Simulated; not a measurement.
**S on a Ge(110) slab cut from the Fd-3m phase: a line through a two-coordinate scan**

How does the energy of S on a Ge(110) slab cut from the Fd-3m phase (6 atoms of substrate and one adsorbate in a 1 × 1 cell) vary with position of S7 along the second surface vector, from above Ge5, at position of S7 along the first surface vector, from above Ge5 = 0.500?

Computed with an electronic-structure code (DFT PBE, scalar-relativistic, plane waves, PAW, unless a step's input says otherwise).

2 further runs of the same task are left out: 2 set aside as unsound or not needed.

**1. The starting structure**

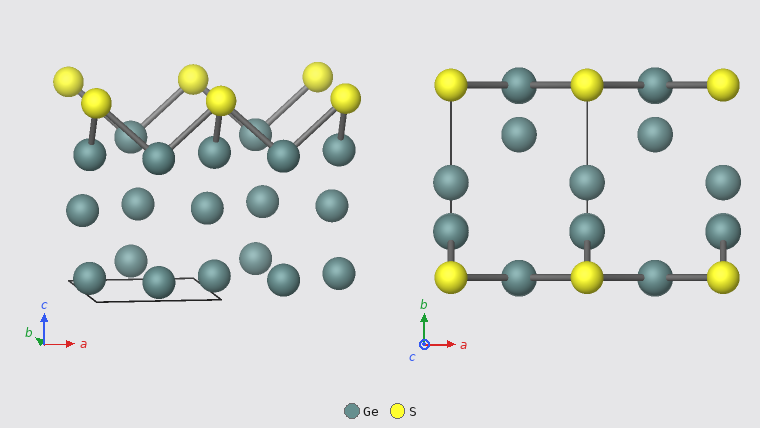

Start, viewed from the side (left, normal up) and from above (right); germanium teal, sulfur yellow; 2×1 surface cells, with atoms on the cell's edges repeated; the outline under the slab is one cell, and the vacuum is left out.

Structure file:

```cif
data_structure
_symmetry_space_group_name_H-M 'Pm'
_symmetry_Int_Tables_number 6
_cell_length_a 5.7616
_cell_length_b 4.0741
_cell_length_c 19.5242
_cell_angle_alpha 90.000
_cell_angle_beta 90.000
_cell_angle_gamma 90.000
_cell_volume 458.29
loop_
_atom_site_label
_atom_site_type_symbol
_atom_site_symmetry_multiplicity
_atom_site_Wyckoff_symbol
_atom_site_fract_x
_atom_site_fract_y
_atom_site_fract_z
_atom_site_occupancy
Ge1 Ge 1 b 0.00000 0.50000 0.20487 1
Ge2 Ge 1 a 0.25000 0.00000 0.20487 1
Ge3 Ge 1 a 0.50052 0.00000 0.30874 1
Ge4 Ge 1 b 0.74948 0.50000 0.30874 1
Ge5 Ge 1 b 0.00692 0.50000 0.41099 1
Ge6 Ge 1 a 0.24308 0.00000 0.41099 1
S1 S 1 a 0.00692 0.00000 0.50500 1
```

This is the geometry of the first run shown, built on a cell relaxed beforehand with the same method.

**2. Plan of the line**

Atoms count from 1 in the order of the input.

S is moved over the surface cell; relaxed at each place: the height of the adsorbate's atoms; substrate rigid; the origin of the map has the adsorbate above Ge5.

- position of S7 along the first surface vector, from above Ge5: 6 values from 0.000 to 0.833, periodic
- position of S7 along the second surface vector, from above Ge5: 6 values from 0.000 to 0.833, periodic

Relaxed at each point: the height of the adsorbate's atoms; substrate rigid. Points are written as (first, second).

The two vectors of the plane (Å): (4.074, 0.000, 0.000); (0.000, 5.762, 0.000).

**3. Grid point (3/6, 0/6) of the map's two axes**

Input file input.yaml:

```yaml
crystal:
  lattice:
    - [4.0740542126, 0.0, 0.0]
    - [0.0, 5.7615827213, 0.0]
    - [0.0, 0.0, 19.5242196736]
  atoms:
    - { symbol: Ge, position: [0.5, 0.0, 0.2048737449] }
    - { symbol: Ge, position: [0.0, 0.25, 0.2048737449] }
    - { symbol: Ge, position: [0.0, 0.5005156572, 0.3087424246] }
    - { symbol: Ge, position: [0.5, 0.7494843428, 0.3087424246] }
    - { symbol: Ge, position: [0.5, 0.0069199665, 0.4109879835] }
    - { symbol: Ge, position: [0.0, 0.2430800335, 0.4109879835] }
    - { symbol: S, position: [1.0, 0.0069199665, 0.5050027939] }
basis:
  ecutwfc: 420
kpoints:
  mp_grid: { grid: [7, 5, 1] }
hamiltonian:
  xc: pbe
  pseudopotentials: { kind: paw, paw: { folder: soft_1 } }
scf:
  occupations: { method: gaussian, width: 0.1 }
output:
  forces: true
  eigenvalues: true
relax:
  adjacent_minimum: "off"
  f_tol: 0.025
  max_steps: 16
  constraints: [{ sites: [0, 1, 2, 3, 4, 5] }, { sites: [6], fix: xy }]
efield:
  axis: 3
  dipole_correction: true
  ramp_width: 0.04
```

Started as:

```bash
> dft run input.yaml --threads 4 --pin off --max-ram 12288MiB --backend cpu --events-out ev --progress --plain --runs-dir out
```

Output:

```text
Warning: RAYON_NUM_THREADS=4 ignored (pool sized by the plan → 4); use --threads N
Engine: dft, x86_64-unknown-linux-gnu
Pseudopotentials: kind: paw
Pseudopotential: Ge, paw, valence charge 14, recommended cutoff 420 eV (normal), <dir>
Pseudopotential: S, paw, valence charge 6, recommended cutoff 420 eV (normal), <dir>
Functional definition: PBE
  parameter kappa = 0.804
  parameter beta = 0.06672455060314922
  exchange = pbe_x(kappa = kappa, mu = beta*pi^2/3)
  correlation = pbe_c(beta = beta)
Crystal: 7 atoms, lattice volume = 458.292 Å³
Basis set: ecut = 420 eV, 8999 PW (Γ), exchange–correlation on 60×80×270 points (8 copies of the dense FFT grid, shifted against one another)
Bands: 54, of which v1, the nominal top of the filled ones, is band 45 counted from 1 (44 counted from 0)
Symmetry: 2 space group operations
Space group: Pm (ITA 6), of the structure as read, at distance tolerance 7.7e-5 Å
k-points: 12 of 35 (time reversal used)
Non-local potential: Ge, projectors of the file, l = 0: 2, l = 1: 2, l = 2: 3, l = 3: 1
Non-local potential: S, projectors of the file, l = 0: 2, l = 1: 2, l = 2: 1
PAW form: soft (Blöchl's): semilocal exchange-correlation on the pseudo side does not see the compensation charge
PAW one-centre angular grid: Ge, 590 points (default); XC on 64 Gauss nodes
PAW one-centre angular grid: S, 110 points (default); XC on 64 Gauss nodes
Initial density: superposition of atomic densities (neutral atoms: chi_scale 0, normalization atom)
Initial wavefunctions: pseudopotential atomic-orbital guess
Functional: x = pbe(κ = 0.804, μ = 0.2195149727645171), c = pbe(β = 0.06672455060314922)
iter 1 solved again at ethr=2.55e-3 eV; its pass at ethr=3.10e-3 eV (dr2=2.30e0 eV) is discarded
SCF iter   1: F=—  HF=-26668.827200 eV  |F-HF|=—  |Δ(HF+E_count)|=         —  Δρ=1.82e-2  dr2=2.31e0  ethr=2.55e-3  p=0.000 e·Å  D=4.48e-7 V/Å  ΔV_dip=-0.00 eV  dr2_dipole=1.43e-1  V_vac-E_F(+/−)=5.88/5.88 eV  ⟨swp⟩=1.0  Hψ=3366  notcnv=0
efield: sawtooth ramp at fractional position 0.8349 (placed from the atoms, in the widest stretch of the axis that holds none; the zero of the levels goes with the place), width 0.0400; the density the first Hamiltonian is built on has a dipole p = 0.000 e·Å; the dipole correction subtracts the counter field D = 4.48e-7 V/Å, which shifts the + side's vacuum level by -0.00 eV against the − side's; the planar-averaged density in the ramp window peaks in size at 9.5e-7 e/Å³
preconditioner: auto → LDOS  [metal: Δε(μ)=0.017 eV  Ē_g=20.728 eV  σ=0.100 eV  W_gap=0.09  n_scr=72 (ndim 8)  ℏωp=16.5 eV  f_vac=0.572  D(μ)=6.80/eV (n_scr^D=30)  β→1.0]
SCF iter   2: F=—  HF=-26668.468675 eV  |F-HF|=—  |Δ(HF+E_count)|=   3.59e-1  Δρ=6.95e-3  dr2=4.18e-1  ethr=2.55e-3  p=-0.052 e·Å  D=-2.04e-2 V/Å  ΔV_dip=0.40 eV  dr2_dipole=5.86e-2  V_vac-E_F(+/−)=5.48/5.08 eV  ⟨swp⟩=3.5  Hψ=1102  notcnv=0  defer=1
SCF iter   3: F=—  HF=-26668.427469 eV  |F-HF|=—  |Δ(HF+E_count)|=   4.12e-2  Δρ=3.55e-3  dr2=1.17e-1  ethr=4.64e-4  p=-0.074 e·Å  D=-2.94e-2 V/Å  ΔV_dip=0.57 eV  dr2_dipole=1.46e-4  V_vac-E_F(+/−)=5.51/4.94 eV  ⟨swp⟩=3.1  Hψ=1419  notcnv=0  defer=15
SCF iter   4: F=—  HF=-26668.404176 eV  |F-HF|=—  |Δ(HF+E_count)|=   2.33e-2  Δρ=1.56e-3  dr2=2.64e-2  ethr=1.30e-4  p=-0.083 e·Å  D=-3.28e-2 V/Å  ΔV_dip=0.64 eV  dr2_dipole=9.71e-4  V_vac-E_F(+/−)=5.48/4.84 eV  ⟨swp⟩=2.0  Hψ=1212  notcnv=0  defer=17
SCF iter   5: F=—  HF=-26668.400850 eV  |F-HF|=—  |Δ(HF+E_count)|=   3.33e-3  Δρ=6.96e-4  dr2=7.20e-3  ethr=2.94e-5  p=-0.091 e·Å  D=-3.58e-2 V/Å  ΔV_dip=0.70 eV  dr2_dipole=6.27e-5  V_vac-E_F(+/−)=5.46/4.76 eV  ⟨swp⟩=2.0  Hψ=1168  notcnv=0  defer=17
SCF iter   6: F=—  HF=-26668.399248 eV  |F-HF|=—  |Δ(HF+E_count)|=   1.60e-3  Δρ=2.75e-4  dr2=1.32e-3  ethr=8.00e-6  p=-0.094 e·Å  D=-3.73e-2 V/Å  ΔV_dip=0.73 eV  dr2_dipole=2.21e-7  V_vac-E_F(+/−)=5.46/4.73 eV  ⟨swp⟩=2.3  Hψ=1193  notcnv=0  defer=17
SCF iter   7: F=—  HF=-26668.399154 eV  |F-HF|=—  |Δ(HF+E_count)|=   9.46e-5  Δρ=1.07e-4  dr2=1.79e-4  ethr=1.47e-6  p=-0.096 e·Å  D=-3.78e-2 V/Å  ΔV_dip=0.74 eV  dr2_dipole=5.99e-7  V_vac-E_F(+/−)=5.48/4.74 eV  ⟨swp⟩=1.9  Hψ=673  notcnv=0  defer=17
SCF iter   8: F=—  HF=-26668.399133 eV  |F-HF|=—  |Δ(HF+E_count)|=   2.09e-5  Δρ=3.83e-5  dr2=2.01e-5  ethr=1.98e-7  p=-0.096 e·Å  D=-3.79e-2 V/Å  ΔV_dip=0.74 eV  dr2_dipole=1.10e-6  V_vac-E_F(+/−)=5.48/4.74 eV  ⟨swp⟩=2.0  Hψ=1019  notcnv=0  defer=17
SCF iter   9: F=-26668.399132 eV  HF=-26668.399133 eV  |F-HF|=1.32e-6  |Δ(HF+E_count)|=   5.15e-7  Δρ=1.30e-5  dr2=2.36e-6  ethr=1.74e-8  p=-0.096 e·Å  D=-3.80e-2 V/Å  ΔV_dip=0.74 eV  dr2_dipole=3.14e-7  V_vac-E_F(+/−)=5.49/4.74 eV  ⟨swp⟩=13.2  Hψ=2816  notcnv=0
SCF 1 converged in 9 iterations: F = -26668.399132 eV  dr2 = 2.36e-6
relax step   1: F+E_penalty+E_count = -26668.39913192 eV  Δ(F+E_penalty+E_count) = +0.000e0 eV  max|allowed force component| = 3.061e-1 eV/Å  Δτ_max = 0.0000 Å  (9 SCF iters, dr2 threshold 1.56e-5 eV, accepted)
[... 12 lines left out ...]
relax step   2: F+E_penalty+E_count = -26668.40480482 eV  Δ(F+E_penalty+E_count) = -5.673e-3 eV  max|allowed force component| = 1.146e-1 eV/Å  Δτ_max = 0.0272 Å  (6 SCF iters, dr2 threshold 5.86e-6 eV, accepted)
[... 10 lines left out ...]
relax step   3: F+E_penalty+E_count = -26668.40578432 eV  Δ(F+E_penalty+E_count) = -9.795e-4 eV  max|allowed force component| = 3.464e-4 eV/Å  Δτ_max = 0.0174 Å  (7 SCF iters, dr2 threshold 8.21e-7 eV, accepted)
[... 6 lines left out ...]
relax step   4: F+E_penalty+E_count = -26668.40578445 eV  Δ(F+E_penalty+E_count) = -1.294e-7 eV  max|allowed force component| = 3.845e-4 eV/Å  Δτ_max = 0.0000 Å  (2 SCF iters, accepted)
SCF converged after 2 iterations
Free energy (F): -26668.405784 eV
Harris-Foulkes:  -26668.405785 eV  (|F-HF|=6.02e-8)
Internal energy: -26668.371137 eV  (E = F + TS)
E sigma→0 (E₀):  -26668.388461 eV
Entropy (-TS):   -0.034647 eV (-4.950 meV/atom)
Fermi energy:    -0.724041 eV
Dipole field:    D = -0.043776 V/Å  (p = -0.110870 e·Å, saw-weighted, corrected)
Work function:   Φ+ = 5.5941 eV   Φ− = 4.7394 eV
Levels:          The Fermi level and band energies are counted from a zero that moves with the ramp; work functions are not
--- Per-component energies (eV) ---
  E_band       = -1683.458491
  E_kinetic    = 653.303658
  E_local      = -59549.607691  (includes V_loc(G=0)·N_el)
  E_nonlocal   = 1328.621714
  E_hartree    = 29042.661129
  E_xc         = -515.059455
  E_vxc        = -467.225182  (∫ρ·V_xc dr)
  E_paw        = -12673.188266  (= ΣΔE_a)
  E_vpaw       = -1731.316162  (= ΣTr[D̂ρ^β])
  E_aug_tail   = 0.000095  (compensation charges beyond the density's cutoff)
  E_efield     = 0.002427  (sawtooth field / dipole correction)
  E_vefield    = -2.569314  (∫n·V_field dr)
  E_ewald      = 15044.895254
  E_smearing   = -0.034647  (= −TS)
  E_closure    = -0.000000  (closes the sum)
  Σ components = -26668.405784   (vs F -26668.405784, Δ=0.00e0)
--- Forces (eV/Å), atoms counted from 1 ---
  atom   1  Ge     0.00000000     0.11259440    -0.02015118
  atom   2  Ge     0.00000000    -0.06137146    -0.11995476
  atom   3  Ge     0.00000000     0.13180169    -0.20927356
  atom   4  Ge     0.00000000     0.05900261    -0.08373739
  atom   5  Ge     0.00000000    -0.41433574     0.22286208
  atom   6  Ge     0.00000000     0.22573110     0.21065300
  atom   7  S      0.00000000    -0.05342591    -0.00038449
  max |Σ_I F_I| component: 1.37e-5 eV/Å
--- Band table (eV; the first three rows and the last of 12) ---
  k-point 0: bands = ["-25.5978", "-25.5694", "-25.5264", "-25.5211", "-25.5070", "-25.4663", "-25.4136", "-25.3973", "-25.3791", "-25.3220", "-25.3115", "-25.2859", "-25.2526", "-25.2434", "-25.2374", "-25.1636", "-25.1162", "-25.1114", "-25.1010", "-25.0438", "-24.9075", "-24.8692", "-24.8403", "-24.8289", "-24.8259", "-24.7871", "-24.7343", "-24.7289", "-24.7157", "-24.6519", "-13.9248", "-12.0543", "-10.3676", "-9.3195", "-8.4514", "-6.2897", "-4.4802", "-3.9056", "-3.5148", "-3.4203", "-2.4981", "-2.0506", "-1.7101", "-1.0784", "-0.8578", "-0.2315", "-0.1603", "0.8994", "1.1612", "1.6634", "2.2623", "2.7682", "3.1556", "3.7527"]
[... 3 lines left out ...]
--- Relaxed structure (4 steps of the walk, 4 accepted, 0 SCFs on fresh bases) ---
  F+E_penalty+E_count = -26668.40578445 eV   max|allowed force component| = 3.845e-4 eV/Å
  atoms:
    - { symbol: Ge, position: [0.5, 0.0, 0.2048737449] }
    - { symbol: Ge, position: [0.0, 0.25, 0.2048737449] }
    - { symbol: Ge, position: [0.0, 0.5005156572, 0.3087424246] }
    - { symbol: Ge, position: [0.5, 0.7494843428, 0.3087424246] }
    - { symbol: Ge, position: [0.5, 0.0069199665, 0.41098798350000004] }
    - { symbol: Ge, position: [0.0, 0.2430800335, 0.41098798350000004] }
    - { symbol: S, position: [1.0, 0.0069199665, 0.5072853431753673] }
```

It took 22 s on 4 threads of Intel Xeon Platinum 8259CL at 2.50GHz (Skylake/Cascade Lake), shared host; peak memory 1 GiB.

Relaxation path:

| step | E - E(step 1) (eV/cell) | largest force component (eV/Å) |
| --- | --- | --- |
| 1 | 0.0000 | 0.3061 |
| 2 | -0.0057 | 0.1146 |
| 3 | -0.0067 | 0.0003 |
| 4 | -0.0067 | 0.0004 |

Step 1 is the start.

The cell repeats along c, and a dipole correction in the vacuum removes the field between the copies.

Atoms 1, 2, 3, 4, 5, 6 (counted from 1; the input counts from 0) are held at their places.

This gives work function 5.59 eV (top face), 4.74 eV (bottom face); dipole along +c -0.111 e·Å per cell.

(Part 1 of 4 ends here.)
